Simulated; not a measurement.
**BeBr− (singlet): correlated methods under varied settings at distance Br1–Be2 = 2.327 Å**

What do other methods and options give for BeBr− (singlet) at this geometry, and how long do they take?

Method: the settings change from run to run; program: unnamed code, Gaussian basis.

34 further runs of the same task are left out: 10 for a known fault of the program, 17 that didn't finish, 7 set aside as unsound or not needed.

### 1 The system

The geometry derives from a PBE0/def2-TZVPD stationary point (not a proven minimum). One bond is set to the value named and the two fragments are kept rigid. No spin-orbit coupling is included. The filled d shell of Br may be among the frozen orbitals whatever the setting's name suggests; the logs give the count.

2 atoms, charge -1, spin multiplicity 1.

Atoms are counted from 1 here; the program's logs count them from 0.

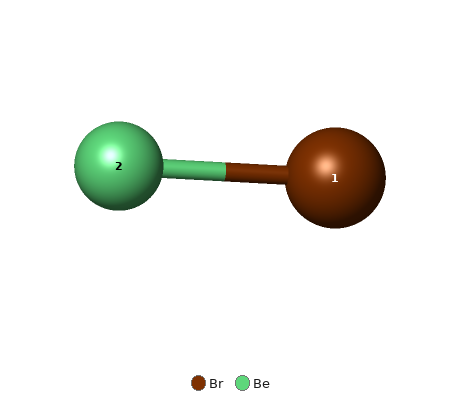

The geometry (bromine brown, beryllium green); atoms are numbered from 1 in the order of the file.

### 2 BCCD(T) on RHF/cc-pVDZ

in.yaml

```yaml
crystal:
  periodic: [false, false, false]
  atoms:
    - {symbol: Br, position_ang: [0.000000, 0.000000, 0.000000]}
    - {symbol: Be, position_ang: [0.000000, 0.000000, 2.327000]}
basis:
  gaussian: {orbitals: cc-pVDZ}
total_charge: -1
magnetization: {spin_polarized: false}
correlation: {method: bccd_t, electrons: valence}
accuracy: high
```

On the command line:

```
dft run in.yaml --threads 1 --pin off --events-out ev --progress --plain --max-ram 2393MiB
```

The program printed (excerpt; [...] marks lines left out):

```text
Functional definition: HF
  name "HF"
  cite "Fock, Z. Phys. 61, 126 (1930) doi:10.1007/BF01340294"
  parent pbe
[...]
745 factors; integrals over basis functions are off by at most 4.6e-9 eV
[...]
mean field -70397.24172187 eV, -2587.0509163145 hartree, gradient 2.2e-8 eV, S^2 0.000000; 0 other end points of the search recorded, 0 dependent functions left out; unrestricted orbitals would lower it
9 core orbitals not correlated: weight in the atoms' cores, before any rotation towards them, 1.000 or more for the frozen orbitals, at most 0.000 for the correlated occupied ones
reference -70397.24172187 eV, -2587.0509163145 hartree; 11, 11 occupied and 21, 21 virtual orbitals, 745 factors
second order -4.56582756 eV of doubles, -0.00000000 eV of singles
cycle   1  -4.94274409 eV  change   -3.8e-1 eV  update   7.6e-2
[...]
cycle  22  -5.17258239 eV  change   -2.3e-9 eV  update   1.3e-9
perturbative correction -0.12140450 eV, -0.0044615329 hartree
Total energy: -70402.53570876 eV, -2587.2454667442 hartree
```

It took 6.5 s on 1 thread of Intel Xeon at 2.50GHz, shared host.

From the report: correlation -5.2940 eV; largest double amplitude 0.14.

### 3 CCSD(T) on RHF/aug-cc-pVDZ

in.yaml

```yaml
crystal:
  periodic: [false, false, false]
  atoms:
    - {symbol: Br, position_ang: [0.000000, 0.000000, 0.000000]}
    - {symbol: Be, position_ang: [0.000000, 0.000000, 2.327000]}
basis:
  gaussian: {orbitals: aug-cc-pVDZ}
total_charge: -1
magnetization: {spin_polarized: false}
correlation: {method: ccsd_t, electrons: outside_noble_gas, diis_vectors: 1}
output: {forces: true}
```

The command is unchanged.

The program printed (excerpt; [...] marks lines left out):

```text
Functional definition: HF
  name "HF"
  cite "Fock, Z. Phys. 61, 126 (1930) doi:10.1007/BF01340294"
  parent pbe
[...]
603 factors; integrals over basis functions are off by at most 7.6e-4 eV
[...]
mean field -70397.59744773 eV, -2587.0639889986 hartree, gradient 2.2e-6 eV, S^2 0.000000; 0 other end points of the search recorded, 0 dependent functions left out; unrestricted orbitals would lower it
15 core orbitals not correlated: weight in the atoms' cores, before any rotation towards them, 1.000 or more for the frozen orbitals, at most 0.000 for the correlated occupied ones
reference -70397.59744773 eV, -2587.0639889986 hartree; 5, 5 occupied and 39, 39 virtual orbitals, 603 factors
second order -4.51635331 eV of doubles, -0.00000000 eV of singles
cycle   1  -4.92602510 eV  change   -4.1e-1 eV  update   7.9e-2
[...]
cycle  20  -5.16623550 eV  change   -1.2e-6 eV  update   1.8e-6
perturbative correction -0.16146443 eV, -0.0059337084 hartree
[...]
Total energy: -70402.92514766 eV, -2587.2597783599 hartree
Atom 0 at     0.000000     0.000000     0.000000 Å, force    -0.000000     0.000000     0.474342 eV/Å
Atom 1 at     0.000000     0.000000     2.327000 Å, force     0.000000    -0.000000    -0.474342 eV/Å
Dipole moment:    -0.000000     0.000000    -1.422948 e Å
```

Run time: 8.5 s. Hardware: 1 thread of Intel Xeon at 2.50GHz, shared host.

From the report: correlation -5.3277 eV; T1 0.017; largest double amplitude 0.14.

### 4 CISD/def2-TZVP

in.yaml

```yaml
crystal:
  periodic: [false, false, false]
  atoms:
    - {symbol: Br, position_ang: [0.000000, 0.000000, 0.000000]}
    - {symbol: Be, position_ang: [0.000000, 0.000000, 2.327000]}
basis:
  gaussian: {orbitals: def2-TZVP}
total_charge: -1
correlation: {active_space: {ras: {orbitals: [5, 0, 47], electrons: 10, max_holes: 2, max_particles: 2}, fixed_orbitals: true}}
scf: {lower_state_search: off}
```

Launched as before.

The program printed (excerpt; [...] marks lines left out):

```text
Functional definition: HF
  name "HF"
  cite "Fock, Z. Phys. 61, 126 (1930) doi:10.1007/BF01340294"
  parent pbe
[...]
479 factors; integrals over basis functions are off by at most 1.0e-3 eV
[...]
mean field -70398.21680753 eV, -2587.0867500514 hartree, gradient 2.1e-6 eV, S^2 0.000000; 0 other end points of the search recorded, 0 dependent functions left out
reference -70398.21680753 eV, -2587.0867500514 hartree; 20, 20 occupied and 47, 47 virtual orbitals, 479 factors
state -70403.95570234 eV, -2587.2976505458 hartree
Total energy: -70403.95570234 eV, -2587.2976505458 hartree
Checks for a lower state left out: stability, starts, cluster_reference, orbital_swaps, neighbouring_geometries, increment
```

Run time: 4.3 s. Hardware: 1 thread of Intel Xeon at 2.50GHz, shared host.

From the report: 20,588 determinants.

### 5 CCSD(T) on UHF/def2-mTZVP

in.yaml

```yaml
crystal:
  periodic: [false, false, false]
  atoms:
    - {symbol: Br, position_ang: [0.000000, 0.000000, 0.000000]}
    - {symbol: Be, position_ang: [0.000000, 0.000000, 2.327000]}
basis:
  gaussian: {orbitals: def2-mTZVP}
total_charge: -1
magnetization: {spin_polarized: true, initial_magnetization: 0}
correlation: {method: ccsd_t, electrons: outside_noble_gas}
```

Same command.

The program printed (excerpt; [...] marks lines left out):

```text
Functional definition: HF
  name "HF"
  cite "Fock, Z. Phys. 61, 126 (1930) doi:10.1007/BF01340294"
  parent pbe
[...]
465 factors; integrals over basis functions are off by at most 3.2e-4 eV
[...]
mean field -70398.12869113 eV, -2587.0835118335 hartree, gradient 7.2e-7 eV, S^2 0.237562; 8 other end points of the search recorded, 0 dependent functions left out
determinant -70398.12869113 eV, -2587.0835118335 hartree, with singles and doubles -70403.10457763 eV, -2587.2663722896 hartree
determinant -70395.82211963 eV, -2586.9987468945 hartree, with singles and doubles -70401.12723043 eV, -2587.1937061203 hartree
determinant -70394.64395506 eV, -2586.9554501450 hartree, with singles and doubles -70399.37361939 eV, -2587.1292621033 hartree
determinant -70398.10061904 eV, -2587.0824802033 hartree, with singles and doubles -70403.11405359 eV, -2587.2667205247 hartree
determinant -70398.12869113 eV, -2587.0835118335 hartree, with singles and doubles -70403.11097869 eV, -2587.2666075243 hartree
determinant -70398.10061904 eV, -2587.0824802033 hartree, with singles and doubles -70403.11417933 eV, -2587.2667251457 hartree
15 core orbitals not correlated: weight in the atoms' cores, before any rotation towards them, 1.000 or more for the frozen orbitals, at most 0.000 for the correlated occupied ones
reference -70398.10061904 eV, -2587.0824802033 hartree; 5, 5 occupied and 27, 27 virtual orbitals, 465 factors
second order -4.37207635 eV of doubles, -0.00000000 eV of singles
cycle   1  -5.01356499 eV  change   -4.7e-6 eV  update   2.4e-6
perturbative correction -0.12804489 eV, -0.0047055627 hartree
Total energy: -70403.24222892 eV, -2587.2714308811 hartree
```

Wall time 18 s (1 thread of Intel Xeon at 2.50GHz, shared host).

From the report: ⟨S²⟩ of the determinant 0.000 (pure singlet: 0.00); correlation -5.1416 eV; T1 0.016; largest double amplitude 0.15.

### 6 HF/aug-cc-pVDZ

in.yaml

```yaml
crystal:
  periodic: [false, false, false]
  atoms:
    - {symbol: Br, position_ang: [0.000000, 0.000000, 0.000000]}
    - {symbol: Be, position_ang: [0.000000, 0.000000, 2.327000]}
basis:
  gaussian: {orbitals: aug-cc-pVDZ}
total_charge: -1
magnetization: {spin_polarized: true, initial_magnetization: 0}
hamiltonian: {xc: hf}
output: {forces: true, orbitals: {seedname: orbitals}}
```

Same command.

The program printed (excerpt; [...] marks lines left out):

```text
Functional definition: HF
  name "HF"
  cite "Fock, Z. Phys. 61, 126 (1930) doi:10.1007/BF01340294"
  parent pbe
[...]
603 factors; integrals over basis functions are off by at most 7.6e-4 eV
[...]
mean field -70397.64639370 eV, -2587.0657877301 hartree, gradient 4.3e-5 eV, S^2 0.318704; 3 other end points of the search recorded, 0 dependent functions left out
[...]
reference -70397.64639370 eV, -2587.0657877301 hartree; 20, 20 occupied and 39, 39 virtual orbitals, 603 factors
Total energy: -70397.64639370 eV, -2587.0657877301 hartree
Atom 0 at     0.000000     0.000000     0.000000 Å, force     0.000000    -0.000000     0.416056 eV/Å
Atom 1 at     0.000000     0.000000     2.327000 Å, force    -0.000000     0.000000    -0.416056 eV/Å
Dipole moment:    -0.000000    -0.000000    -1.454765 e Å
```

Run time: 11 s. Hardware: 1 thread of Intel Xeon at 2.50GHz, shared host.

From the report: ⟨S²⟩ of the determinant 0.319 (pure singlet: 0.00).

### 7 MP2 on UHF/aug-cc-pVDZ

in.yaml: that of step 6 with these lines changed.

```diff
@@ -9,3 +9,3 @@
 magnetization: {spin_polarized: true, initial_magnetization: 0}
-hamiltonian: {xc: hf}
-output: {forces: true, orbitals: {seedname: orbitals}}
+correlation: {method: mp2, electrons: valence}
+output: {forces: true}
```

Same command.

The program printed (excerpt; [...] marks lines left out):

```text
Functional definition: HF
  name "HF"
  cite "Fock, Z. Phys. 61, 126 (1930) doi:10.1007/BF01340294"
  parent pbe
[...]
603 factors; integrals over basis functions are off by at most 7.6e-4 eV
[...]
mean field -70397.64639370 eV, -2587.0657877301 hartree, gradient 4.0e-6 eV, S^2 0.318694; 4 other end points of the search recorded, 0 dependent functions left out
9 core orbitals not correlated: weight in the atoms' cores, before any rotation towards them, 1.000 or more for the frozen orbitals, at most 0.000 for the correlated occupied ones
reference -70397.64639370 eV, -2587.0657877301 hartree; 11, 11 occupied and 39, 39 virtual orbitals, 603 factors
second order -4.79135878 eV of doubles, -0.00000000 eV of singles
[...]
Total energy: -70402.43775248 eV, -2587.2418669174 hartree
Atom 0 at     0.000000     0.000000     0.000000 Å, force    -0.000000     0.000000     0.612881 eV/Å
Atom 1 at     0.000000     0.000000     2.327000 Å, force     0.000000    -0.000000    -0.612881 eV/Å
Dipole moment:     0.000000    -0.000000    -1.585894 e Å
```

Run time: 12 s. Hardware: 1 thread of Intel Xeon at 2.50GHz, shared host.

From the report: ⟨S²⟩ of the determinant 0.319 (pure singlet: 0.00).

### 8 CISD/aug-cc-pVDZ

in.yaml: that of step 7 with these lines changed.

```diff
@@ -8,4 +8,4 @@
 total_charge: -1
-magnetization: {spin_polarized: true, initial_magnetization: 0}
-correlation: {method: mp2, electrons: valence}
+hamiltonian: {pseudopotentials: {relativity: none}}
+correlation: {active_space: {ras: {orbitals: [5, 0, 39], electrons: 10, max_holes: 2, max_particles: 2}, fixed_orbitals: true}}
 output: {forces: true}
```

The command is unchanged.

The program printed (excerpt; [...] marks lines left out):

```text
Functional definition: HF
  name "HF"
  cite "Fock, Z. Phys. 61, 126 (1930) doi:10.1007/BF01340294"
  parent pbe
[...]
603 factors; integrals over basis functions are off by at most 7.6e-4 eV
[...]
mean field -70397.59744773 eV, -2587.0639889986 hartree, gradient 2.2e-6 eV, S^2 0.000000; 0 other end points of the search recorded, 0 dependent functions left out
reference -70397.59744773 eV, -2587.0639889986 hartree; 20, 20 occupied and 39, 39 virtual orbitals, 603 factors
state -70402.30985354 eV, -2587.2371667180 hartree
[...]
Total energy: -70402.30985354 eV, -2587.2371667180 hartree
Atom 0 at     0.000000     0.000000     0.000000 Å, force     0.000000    -0.000000     0.475367 eV/Å
Atom 1 at     0.000000     0.000000     2.327000 Å, force    -0.000000     0.000000    -0.475367 eV/Å
Dipole moment:     0.000000    -0.000000    -1.459762 e Å
```

Wall time 8.6 s (1 thread of Intel Xeon at 2.50GHz, shared host).

From the report: 14,258 determinants.

### 9 NEVPT2(2,3)/def2-mTZVP

in.yaml

```yaml
crystal:
  periodic: [false, false, false]
  atoms:
    - {symbol: Br, position_ang: [0.000000, 0.000000, 0.000000]}
    - {symbol: Be, position_ang: [0.000000, 0.000000, 2.327000]}
basis:
  gaussian: {orbitals: def2-mTZVP}
total_charge: -1
hamiltonian: {pseudopotentials: {relativity: scalar}}
correlation: {method: sc_nevpt2, electrons: valence, active_space: {window: {electrons: 2, orbitals: 3}}}
scf: {lower_state_search: full}
output: {forces: true}
```

The command is unchanged.

The program printed (excerpt; [...] marks lines left out):

```text
Functional definition: HF
  name "HF"
  cite "Fock, Z. Phys. 61, 126 (1930) doi:10.1007/BF01340294"
  parent pbe
[...]
465 factors; integrals over basis functions are off by at most 3.2e-4 eV
[...]
mean field -71071.53322728 eV, -2611.8306720870 hartree, gradient 2.5e-6 eV, S^2 0.000000; 0 other end points of the search recorded, 0 dependent functions left out; unrestricted orbitals would lower it
reference -71071.53322728 eV, -2611.8306720870 hartree; 20, 20 occupied and 27, 27 virtual orbitals, 465 factors
state -71072.21075650 eV, -2611.8555708266 hartree
state -71072.21075650 eV, -2611.8555708266 hartree; corrected -71079.11608511 eV, -2612.1093369724 hartree
state -71071.81744753 eV, -2611.8411169887 hartree
state -71071.81744753 eV, -2611.8411169887 hartree; corrected -71078.94266225 eV, -2612.1029638000 hartree
state -71072.21075650 eV, -2611.8555708266 hartree; corrected -71079.11608511 eV, -2612.1093369724 hartree
[...]
Total energy: -71079.11608511 eV, -2612.1093369724 hartree
Relativity: scalar
Atom 0 at     0.000000     0.000000     0.000000 Å, force     0.000000    -0.000000     0.290063 eV/Å
Atom 1 at     0.000000     0.000000     2.327000 Å, force    -0.000000     0.000000    -0.290063 eV/Å
Dipole moment:    -0.000000     0.000000    -1.270730 e Å
```

Run time: 12 s. Hardware: 1 thread of Intel Xeon at 2.50GHz, shared host.

From the report: 3 determinants; active occupations 1.85, 0.08, 0.08.

### 10 CCSDT(Q)/B on RHF/def2-mTZVP

in.yaml

```yaml
crystal:
  periodic: [false, false, false]
  atoms:
    - {symbol: Br, position_ang: [0.000000, 0.000000, 0.000000]}
    - {symbol: Be, position_ang: [0.000000, 0.000000, 2.327000]}
basis:
  gaussian: {orbitals: def2-mTZVP}
total_charge: -1
magnetization: {spin_polarized: false}
correlation: {method: ccsdt_q_b, electrons: outside_noble_gas}
scf: {lower_state_search: off}
output: {forces: true}
```

Launched as before.

The program printed (excerpt; [...] marks lines left out):

```text
Functional definition: HF
  name "HF"
  cite "Fock, Z. Phys. 61, 126 (1930) doi:10.1007/BF01340294"
  parent pbe
[...]
729 factors; integrals over basis functions are off by at most 2.3e-7 eV
[...]
mean field -70398.10062651 eV, -2587.0824804777 hartree, gradient 5.8e-6 eV, S^2 0.000000; 0 other end points of the search recorded, 0 dependent functions left out; unrestricted orbitals would lower it
15 core orbitals not correlated: weight in the atoms' cores, before any rotation towards them, 1.000 or more for the frozen orbitals, at most 0.000 for the correlated occupied ones
reference -70398.10062651 eV, -2587.0824804777 hartree; 5, 5 occupied and 27, 27 virtual orbitals, 729 factors
second order -4.37210393 eV of doubles, -0.00000000 eV of singles
cycle   1  -4.77537185 eV  change   -4.0e-1 eV  update   8.4e-2
[...]
cycle  14  -5.15280407 eV  change   -5.3e-7 eV  update   3.3e-7
perturbative correction -0.01029030 eV, -0.0003781616 hartree
[...]
Total energy: -70403.26372088 eV, -2587.2722206961 hartree
Atom 0 at     0.000000     0.000000     0.000000 Å, force     0.000000    -0.000000     0.256692 eV/Å
Atom 1 at     0.000000     0.000000     2.327000 Å, force     0.000000    -0.000000    -0.256692 eV/Å
Dipole moment:     0.000000    -0.000000    -1.303763 e Å
Checks for a lower state left out: starts, cluster_reference, orbital_swaps, neighbouring_geometries, increment
```

Run time: 1.7 min. Hardware: 1 thread of Intel Xeon at 2.50GHz, shared host; peak memory 0.48 GiB.

From the report: correlation -5.1631 eV; T1 0.016; largest double amplitude 0.15.

### 11 The runs in one table

```
                                  level         correlated  functions  energy (eV)     time
                 BCCD(T) on RHF/cc-pVDZ            valence         41  -70402.5357    6.5 s
             CCSD(T) on RHF/aug-cc-pVDZ  outside noble gas         59  -70402.9251    8.5 s
                         CISD/def2-TZVP  outside noble gas         67  -70403.9557    4.3 s
              CCSD(T) on UHF/def2-mTZVP  outside noble gas         47  -70403.2422     18 s
                         HF/aug-cc-pVDZ                            59  -70397.6464     11 s
                 MP2 on UHF/aug-cc-pVDZ            valence         59  -70402.4378     12 s
                       CISD/aug-cc-pVDZ  outside noble gas         59  -70402.3099    8.6 s
NEVPT2(2,3)/def2-mTZVP (relativity set)            valence         47  -71079.1161     12 s
           CCSDT(Q)/B on RHF/def2-mTZVP  outside noble gas         47  -70403.2637  1.7 min
```

### 12 Outcome

```
quantity                                  value
    runs                                      9
quickest                  CISD/def2-TZVP, 4.3 s
 slowest  CCSDT(Q)/B on RHF/def2-mTZVP, 1.7 min
```

**Reading.** Total energies in different bases, with other cores or another treatment of relativity can't be set against each other. CCSDT(Q)/B on RHF/def2-mTZVP took 24 times as long as CISD/def2-TZVP; the jobs differ in more than the method.
